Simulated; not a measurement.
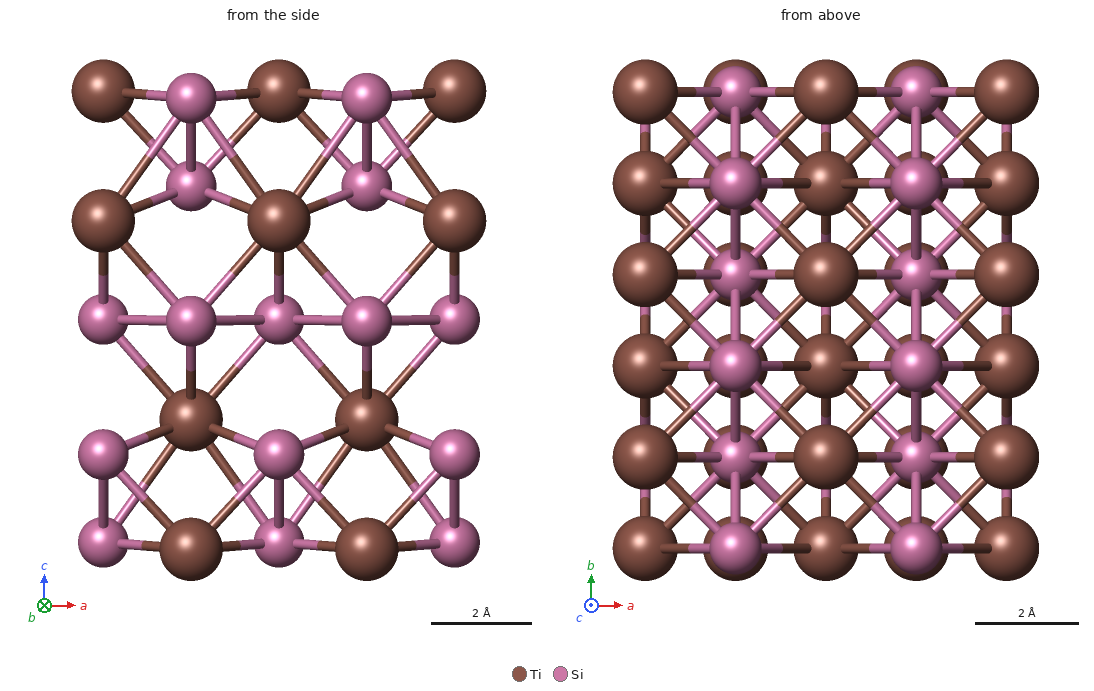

A ball-and-stick picture of a periodic slab, seen from the side and from above. The surface normal points up in side views; the vacuum is left out. 2×3 cells are drawn in the plane, with atoms at the edges repeated.

The cell holds 4 Ti, 6 Si. The slab was cut from bulk TiSi2 (Cmcm).

> Name the terminations.

The top face ends in Si and Ti, the bottom face in Si and Ti. The two faces are alike.

> How far apart are the outermost atoms along the normal?

About 9 Å from the lowest to the highest atom.

> State the number of planes and their content from above.

Seven planes: TiSi / Si / Ti / Si / Ti / Si / TiSi.

> Which crystal face is exposed?

(0 1 0).

The structure was taken from a structure based on an entry of the Materials Project, from which, or from its relaxed cell, a slab was cut. The atoms were relaxed in a fixed cell with DFT r2SCAN, scalar-relativistic, plane waves, PAW.

The r2SCAN relaxation behind this (10 atoms in its input) took 14 min (wall time) on one thread of Arm Neoverse V2, with a peak memory of 1.3 GiB. The host was shared, and the program was a development build.
